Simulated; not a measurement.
# Geometry relaxation, with input and output: ZrOs (part 1 of 2)

System: ZrOs (Pm-3m, 2 atoms in the cell).
Method: DFT PBEsol, scalar-relativistic, plane waves, PAW, no spin polarisation.

The structure derives from an entry of the Crystallography Open Database. It belongs to a series of runs on one base structure; here: relaxed at 6 GPa. Figures and captions count atoms from 1; the log counts them from 0 in places.

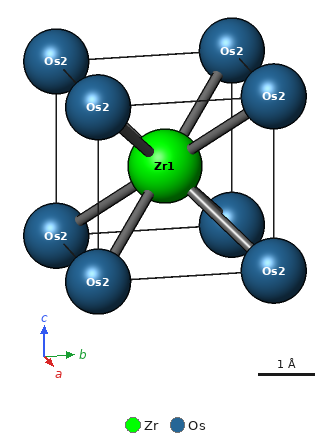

The starting structure (ball-and-stick view of the cell of the calculation, seen slightly off an axis; atoms are numbered from 1 in the order of the input). An atom can appear more than once, as a periodic image.

Input file:
```yaml
crystal:
  lattice:
    - [3.2374327569, 0.0, 0.0]
    - [0.0, 3.2374327569, 0.0]
    - [0.0, 0.0, 3.2374327569]
  atoms:
    - { symbol: Zr, position: [0.5, 0.5, 0.5] }
    - { symbol: Os, position: [0.0, 0.0, 0.0] }
basis:
  ecutwfc: 420
kpoints:
  mp_grid: { grid: [14, 14, 14] }
hamiltonian:
  xc: pbesol
scf:
  occupations: { method: fermi_dirac, width: 0.15 }
output:
  forces: true
  stress: true
  eigenvalues: true
  write_density: true
  write_potential: true
  elf: true
  volumetric_format: npy
relax:
  adjacent_minimum: "off"
  f_tol: 0.001
  max_steps: 60
  cell: { stress_tol: 0.02, p_target: 6.0 }
```

Hardware: 1 thread of Arm Neoverse V1, 24 GiB of memory available, shared host.

Run as:
```bash
dft run input.yaml --threads 1 --pin off --max-ram 3072MiB --backend cpu --events-out ev --progress --plain --runs-dir out
```

Output:
```
Engine: dft, aarch64-unknown-linux-gnu
Pseudopotentials: kind: paw
Pseudopotential: Zr, paw, valence charge 12, recommended cutoff 420 eV (normal), Zr.paw
Pseudopotential: Os, paw, valence charge 16, recommended cutoff 420 eV (normal), Os.paw
Functional definition: PBEsol
  exchange = pbesol_x
  correlation = pbesol_c
Crystal: 2 atoms, lattice volume = 33.931 Å³
Basis set: ecut = 420 eV, 691 PW (Γ), exchange–correlation on 48×48×48 points (8 copies of the dense FFT grid, shifted against one another)
Bands: 18, of which v1, the nominal top of the filled ones, is band 14 counted from 1 (13 counted from 0)
Symmetry: 48 space group operations
Space group: Pm-3m (ITA 221), of the structure as read, at distance tolerance 3.2e-5 Å
k-points: 120 of 2744
Non-local potential: Zr, projectors of the file, l = 0: 3, l = 1: 2, l = 2: 2, l = 3: 2
Non-local potential: Os, projectors of the file, l = 0: 3, l = 1: 2, l = 2: 2, l = 3: 1
PAW form: soft (Blöchl's): semilocal exchange-correlation on the pseudo side does not see the compensation charge
PAW frozen core: Zr, regenerated for the run's functional, and the local potential with it (the file was generated under x = pbe(κ = 0.804, μ = 0.2195149727645171), c = pbe(β = 0.06672455060314922))
PAW frozen core: Os, regenerated for the run's functional, and the local potential with it (the file was generated under x = pbe(κ = 0.804, μ = 0.2195149727645171), c = pbe(β = 0.06672455060314922))
PAW one-centre angular grid: Zr, 590 points (default); XC on 64 Gauss nodes
PAW one-centre angular grid: Os, 590 points (default); XC on 64 Gauss nodes
Initial density: superposition of atomic densities (neutral atoms: chi_scale 0, normalization atom), corrected by the library's trained network
Initial wavefunctions: pseudopotential atomic-orbital guess
Functional: x = pbesol(κ = 0.804, μ = 0.12345679012345678), c = pbesol(β = 0.046)
SCF iter   1: F=—  HF=-15380.760649 eV  |F-HF|=—  |Δ(HF+E_count)|=         —  Δρ=3.33e-3  dr2=1.30e-3  ethr=1.77e-3  ⟨swp⟩=4.7  Hψ=19280  notcnv=0
automatic band count: the SCF goes on with 22 bands, as 18 were too few: the levels above may hold too much charge
preconditioner: auto → none  [metal: Δε(μ)=0.066 eV  Ē_g=16.520 eV  σ=0.150 eV  W_gap=0.11  n_scr=6 (ndim 8)  ℏωp=27.0 eV  f_vac=0.000  D(μ)=0.45/eV (n_scr^D=0)  sad-step TF]
SCF iter   2: F=—  HF=-15380.761215 eV  |F-HF|=—  |Δ(HF+E_count)|=   5.66e-4  Δρ=1.93e-3  dr2=6.10e-4  ethr=4.65e-6  ⟨swp⟩=1.9  Hψ=4213  notcnv=0
SCF iter   3: F=—  HF=-15380.761217 eV  |F-HF|=—  |Δ(HF+E_count)|=   2.06e-6  Δρ=1.71e-4  dr2=1.24e-5  ethr=2.18e-6  ⟨swp⟩=1.0  Hψ=2599  notcnv=0
SCF iter   4: F=—  HF=-15380.761213 eV  |F-HF|=—  |Δ(HF+E_count)|=   4.02e-6  Δρ=3.37e-5  dr2=2.06e-7  ethr=4.43e-8  ⟨swp⟩=1.4  Hψ=2859  notcnv=0
iter 5 did not close the SCF: its close was put off for the readings that it lacked (scf_convergence_deferred on its scf_iter line)
SCF iter   5: F=-15380.761213 eV  HF=-15380.761213 eV  |F-HF|=3.88e-9  |Δ(HF+E_count)|=   6.27e-8  Δρ=7.82e-6  dr2=8.89e-9  ethr=7.36e-10  ⟨swp⟩=2.0  Hψ=4097  notcnv=0
SCF iter   6: F=-15380.761213 eV  HF=-15380.761213 eV  |F-HF|=1.40e-9  |Δ(HF+E_count)|=   1.86e-9  Δρ=2.00e-6  dr2=1.61e-9  ethr=3.18e-11  ⟨swp⟩=5.8  Hψ=12728  notcnv=0
SCF 1 converged in 6 iterations: F = -15380.761213 eV  dr2 = 1.61e-9
  greatest PAW one-centre occupation: 1.000 electrons in one spin orbital (limit 2), on the Os atom at site 1 (counted from 0), in its partial waves of l = 0
relax step   1: F+E_penalty+E_count = -15380.76121279 eV  Δ(F+E_penalty+E_count) = +0.000e0 eV  max|allowed force component| = 1.039e-28 eV/Å  Δτ_max = 0.0000 Å  P = +2.002 GPa  Ω = 33.931 Å³  (6 SCF iters, dr2 threshold 1.00e-7 eV, accepted)
Crystal: 2 atoms, lattice volume = 31.710 Å³
Basis set: ecut = 420 eV, 619 PW (Γ), exchange–correlation on 48×48×48 points (8 copies of the dense FFT grid, shifted against one another)
Bands: 22, of which v1, the nominal top of the filled ones, is band 14 counted from 1 (13 counted from 0)
Initial density: handed on by an earlier stage of this run
Initial wavefunctions: those handed on with the density
iter 1 solved again at ethr=1.30e-4 eV; its pass at ethr=3.10e-3 eV (dr2=3.65e-2 eV) is discarded
SCF iter   1: F=—  HF=-15380.621021 eV  |F-HF|=—  |Δ(HF+E_count)|=         —  Δρ=7.88e-3  dr2=3.66e-2  ethr=1.30e-4  ⟨swp⟩=1.1  Hψ=15296  notcnv=0
preconditioner: auto → none  [metal: Δε(μ)=0.062 eV  Ē_g=17.018 eV  σ=0.150 eV  W_gap=0.10  n_scr=6 (ndim 8)  ℏωp=28.0 eV  f_vac=0.000  D(μ)=0.48/eV (n_scr^D=0)]
SCF iter   2: F=—  HF=-15380.616707 eV  |F-HF|=—  |Δ(HF+E_count)|=   4.31e-3  Δρ=3.52e-3  dr2=7.32e-3  ethr=1.30e-4  ⟨swp⟩=1.0  Hψ=2640  notcnv=0
SCF iter   3: F=—  HF=-15380.615535 eV  |F-HF|=—  |Δ(HF+E_count)|=   1.17e-3  Δρ=5.31e-4  dr2=1.16e-4  ethr=2.61e-5  ⟨swp⟩=1.0  Hψ=2649  notcnv=0
SCF iter   4: F=—  HF=-15380.615510 eV  |F-HF|=—  |Δ(HF+E_count)|=   2.50e-5  Δρ=8.84e-5  dr2=1.80e-6  ethr=4.14e-7  ⟨swp⟩=1.2  Hψ=2720  notcnv=0
iter 5 did not close the SCF: its close was put off for the readings that it lacked (scf_convergence_deferred on its scf_iter line)
SCF iter   5: F=-15380.615510 eV  HF=-15380.615510 eV  |F-HF|=4.95e-8  |Δ(HF+E_count)|=   1.89e-7  Δρ=1.62e-5  dr2=7.30e-8  ethr=6.44e-9  ⟨swp⟩=2.1  Hψ=3733  notcnv=0
SCF iter   6: F=-15380.615510 eV  HF=-15380.615510 eV  |F-HF|=4.00e-11  |Δ(HF+E_count)|=   7.18e-9  Δρ=1.81e-6  dr2=2.86e-10  ethr=2.61e-10  ⟨swp⟩=5.2  Hψ=13187  notcnv=0
SCF 2 converged in 6 iterations: F = -15380.615510 eV  dr2 = 2.86e-10
relax step   2: F+E_penalty+E_count = -15380.61550964 eV  Δ(F+E_penalty+E_count) = +1.457e-1 eV  max|allowed force component| = 3.616e-30 eV/Å  Δτ_max = 0.0000 Å  P = +20.133 GPa  Ω = 31.710 Å³  energy of the carried Pulay correction = +7.267e-4 eV  (6 SCF iters, dr2 threshold 2.00e-7 eV, rejected (line search))
Crystal: 2 atoms, lattice volume = 33.415 Å³
iter 1 solved again at ethr=9.23e-5 eV; its pass at ethr=3.10e-3 eV (dr2=2.58e-2 eV) is discarded
SCF iter   1: F=—  HF=-15380.752809 eV  |F-HF|=—  |Δ(HF+E_count)|=         —  Δρ=6.34e-3  dr2=2.58e-2  ethr=9.23e-5  ⟨swp⟩=1.1  Hψ=14264  notcnv=0
preconditioner: auto → none  [metal: Δε(μ)=0.067 eV  Ē_g=16.632 eV  σ=0.150 eV  W_gap=0.11  n_scr=6 (ndim 8)  ℏωp=27.3 eV  f_vac=0.000  D(μ)=0.44/eV (n_scr^D=0)]
SCF iter   2: F=—  HF=-15380.749861 eV  |F-HF|=—  |Δ(HF+E_count)|=   2.95e-3  Δρ=2.82e-3  dr2=5.14e-3  ethr=9.23e-5  ⟨swp⟩=1.0  Hψ=2640  notcnv=0
SCF iter   3: F=—  HF=-15380.749079 eV  |F-HF|=—  |Δ(HF+E_count)|=   7.82e-4  Δρ=3.95e-4  dr2=6.39e-5  ethr=1.83e-5  ⟨swp⟩=1.0  Hψ=2651  notcnv=0
SCF iter   4: F=—  HF=-15380.749071 eV  |F-HF|=—  |Δ(HF+E_count)|=   7.18e-6  Δρ=6.34e-5  dr2=8.55e-7  ethr=2.28e-7  ⟨swp⟩=1.3  Hψ=2772  notcnv=0
SCF iter   5: F=—  HF=-15380.749068 eV  |F-HF|=—  |Δ(HF+E_count)|=   3.51e-6  Δρ=9.90e-6  dr2=2.30e-8  ethr=3.05e-9  ⟨swp⟩=2.1  Hψ=3869  notcnv=0
SCF iter   6: F=—  HF=-15380.749068 eV  |F-HF|=—  |Δ(HF+E_count)|=  3.64e-12  Δρ=1.14e-6  dr2=2.68e-10  ethr=8.20e-11  ⟨swp⟩=1.7  Hψ=3111  notcnv=0
SCF iter   7: F=-15380.749068 eV  HF=-15380.749068 eV  |F-HF|=1.82e-12  |Δ(HF+E_count)|=  5.46e-12  Δρ=8.13e-8  dr2=9.67e-13  ethr=1.00e-12  ⟨swp⟩=4.1  Hψ=11095  notcnv=0
the search or the solves at the SCF's close seem to have found levels that the self-consistency loop had missed (the run counts 1). By its estimate they hold under 1e-12 electrons; where the run keeps them, the occupations were computed again with them
SCF 3 converged in 7 iterations: F = -15380.749068 eV  dr2 = 9.67e-13
relax step   3: F+E_penalty+E_count = -15380.74906786 eV  Δ(F+E_penalty+E_count) = +1.214e-2 eV  max|allowed force component| = 2.827e-30 eV/Å  Δτ_max = 0.0000 Å  P = +5.687 GPa  Ω = 33.415 Å³  energy of the carried Pulay correction = +1.646e-4 eV  (7 SCF iters, accepted)
Crystal: 2 atoms, lattice volume = 33.372 Å³
iter 1 solved again at ethr=5.31e-8 eV; its pass at ethr=3.10e-3 eV (dr2=1.49e-5 eV) is discarded
SCF iter   1: F=—  HF=-15380.747506 eV  |F-HF|=—  |Δ(HF+E_count)|=         —  Δρ=1.59e-4  dr2=1.61e-5  ethr=5.31e-8  ⟨swp⟩=2.1  Hψ=10855  notcnv=0
preconditioner: auto → none  [metal: Δε(μ)=0.057 eV  Ē_g=16.642 eV  σ=0.150 eV  W_gap=0.09  n_scr=6 (ndim 8)  ℏωp=27.3 eV  f_vac=0.000  D(μ)=0.45/eV (n_scr^D=0)]
SCF iter   2: F=—  HF=-15380.747508 eV  |F-HF|=—  |Δ(HF+E_count)|=   1.16e-6  Δρ=7.05e-5  dr2=3.20e-6  ethr=5.31e-8  ⟨swp⟩=1.0  Hψ=2640  notcnv=0
iter 3 did not close the SCF: its close was put off for the readings that it lacked (scf_convergence_deferred on its scf_iter line)
SCF iter   3: F=-15380.747507 eV  HF=-15380.747507 eV  |F-HF|=3.10e-8  |Δ(HF+E_count)|=   4.85e-7  Δρ=9.52e-6  dr2=3.91e-8  ethr=1.14e-8  ⟨swp⟩=1.0  Hψ=2648  notcnv=0
iter 4 did not close the SCF: its close was put off for the readings that it lacked (scf_convergence_deferred on its scf_iter line)
SCF iter   4: F=-15380.747507 eV  HF=-15380.747507 eV  |F-HF|=7.28e-11  |Δ(HF+E_count)|=   5.57e-9  Δρ=1.45e-6  dr2=4.22e-10  ethr=1.40e-10  ⟨swp⟩=1.3  Hψ=2710  notcnv=0
iter 5 did not close the SCF: its close was put off for the readings that it lacked (scf_convergence_deferred on its scf_iter line)
SCF iter   5: F=-15380.747507 eV  HF=-15380.747507 eV  |F-HF|=5.46e-12  |Δ(HF+E_count)|=  6.00e-11  Δρ=2.16e-7  dr2=1.00e-11  ethr=1.51e-12  ⟨swp⟩=2.0  Hψ=4208  notcnv=0
SCF iter   6: F=-15380.747507 eV  HF=-15380.747507 eV  |F-HF|=9.09e-12  |Δ(HF+E_count)|=  1.82e-12  Δρ=2.52e-8  dr2=1.77e-13  ethr=1.00e-12  ⟨swp⟩=3.7  Hψ=9351  notcnv=0
SCF 4 converged in 6 iterations: F = -15380.747507 eV  dr2 = 1.77e-13
relax step   4: F+E_penalty+E_count = -15380.74750701 eV  Δ(F+E_penalty+E_count) = +1.561e-3 eV  max|allowed force component| = 1.315e-30 eV/Å  Δτ_max = 0.0000 Å  P = +6.008 GPa  Ω = 33.372 Å³  energy of the carried Pulay correction = +1.784e-4 eV  (6 SCF iters, dr2 threshold 2.00e-7 eV, accepted)
Initial wavefunctions: pseudopotential atomic-orbital guess (no wavefunctions were taken with the density)
iter 1 solved again at ethr=2.52e-9 eV; its pass at ethr=3.10e-3 eV (dr2=7.04e-7 eV) is discarded
SCF iter   1: F=—  HF=-15380.747324 eV  |F-HF|=—  |Δ(HF+E_count)|=         —  Δρ=3.24e-5  dr2=4.92e-8  ethr=2.52e-9  ⟨swp⟩=3.5  Hψ=18201  notcnv=0
preconditioner: auto → none  [metal: Δε(μ)=0.058 eV  Ē_g=16.642 eV  σ=0.150 eV  W_gap=0.10  n_scr=6 (ndim 8)  ℏωp=27.3 eV  f_vac=0.000  D(μ)=0.45/eV (n_scr^D=0)]
SCF iter   2: F=—  HF=-15380.747327 eV  |F-HF|=—  |Δ(HF+E_count)|=   2.98e-6  Δρ=1.54e-5  dr2=9.90e-9  ethr=1.76e-10  ⟨swp⟩=2.0  Hψ=3888  notcnv=0
SCF iter   3: F=—  HF=-15380.747327 eV  |F-HF|=—  |Δ(HF+E_count)|=   3.19e-9  Δρ=1.16e-6  dr2=2.16e-10  ethr=3.54e-11  ⟨swp⟩=3.0  Hψ=4083  notcnv=0
SCF iter   4: F=—  HF=-15380.747327 eV  |F-HF|=—  |Δ(HF+E_count)|=  2.73e-11  Δρ=3.07e-7  dr2=2.18e-11  ethr=1.00e-12  ⟨swp⟩=1.0  Hψ=2640  notcnv=0
iter 5 did not close the SCF: its close was put off for the readings that it lacked (scf_convergence_deferred on its scf_iter line)
SCF iter   5: F=-15380.747327 eV  HF=-15380.747327 eV  |F-HF|=3.64e-12  |Δ(HF+E_count)|=  7.28e-12  Δρ=3.02e-8  dr2=2.20e-13  ethr=1.00e-12  ⟨swp⟩=1.0  Hψ=2640  notcnv=0
iter 6 did not close the SCF: its close was put off for the readings that it lacked (scf_convergence_deferred on its scf_iter line)
SCF iter   6: F=-15380.747327 eV  HF=-15380.747327 eV  |F-HF|=1.82e-12  |Δ(HF+E_count)|=    0.00e0  Δρ=5.10e-9  dr2=1.55e-14  ethr=1.00e-12  ⟨swp⟩=1.0  Hψ=2640  notcnv=0
iter 7 did not close the SCF: its close was put off for the readings that it lacked (scf_convergence_deferred on its scf_iter line)
SCF iter   7: F=-15380.747327 eV  HF=-15380.747327 eV  |F-HF|=3.64e-12  |Δ(HF+E_count)|=  3.64e-12  Δρ=5.25e-10  dr2=5.42e-17  ethr=1.00e-12  ⟨swp⟩=1.0  Hψ=2640  notcnv=0
iter 8 did not close the SCF: its close was put off for the readings that it lacked (scf_convergence_deferred on its scf_iter line)
SCF iter   8: F=-15380.747327 eV  HF=-15380.747327 eV  |F-HF|=9.09e-12  |Δ(HF+E_count)|=  5.46e-12  Δρ=1.22e-10  dr2=1.99e-18  ethr=1.00e-12  ⟨swp⟩=1.0  Hψ=2640  notcnv=0
SCF iter   9: F=-15380.747327 eV  HF=-15380.747327 eV  |F-HF|=1.82e-12  |Δ(HF+E_count)|=  3.64e-12  Δρ=2.66e-11  dr2=6.11e-20  ethr=1.00e-12  ⟨swp⟩=1.9  Hψ=5883  notcnv=0
SCF 5 converged in 9 iterations: F = -15380.747327 eV  dr2 = 6.11e-20
relax step   5: F+E_penalty+E_count = -15380.74732746 eV  Δ(F+E_penalty+E_count) = +1.796e-4 eV  max|allowed force component| = 1.052e-30 eV/Å  Δτ_max = 0.0000 Å  P = +6.011 GPa  Ω = 33.372 Å³  stress off target by 1.06e-2 GPa  SCF on the basis re-selected at this cell (its energy is not comparable with the rows above)  (9 SCF iters)
```

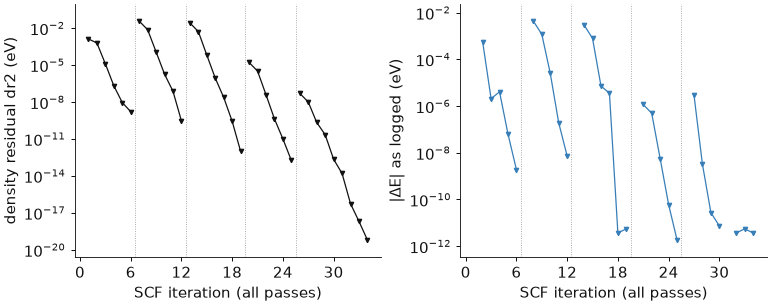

Convergence of the self-consistent field: density residual dr2 and size of the energy change against the SCF iteration. The dotted lines part the SCF passes of the relaxation: geometry steps, rejected trials and re-solves on a re-selected basis. The 5 passes take 6 to 9 iterations each, 34 in all.

Time and hardware: the PBEsol cell relaxation behind this (2 atoms in its input) needed 28 s of wall time on one thread of Arm Neoverse V1. The machine was shared, so the time is rough. The program was a development build.
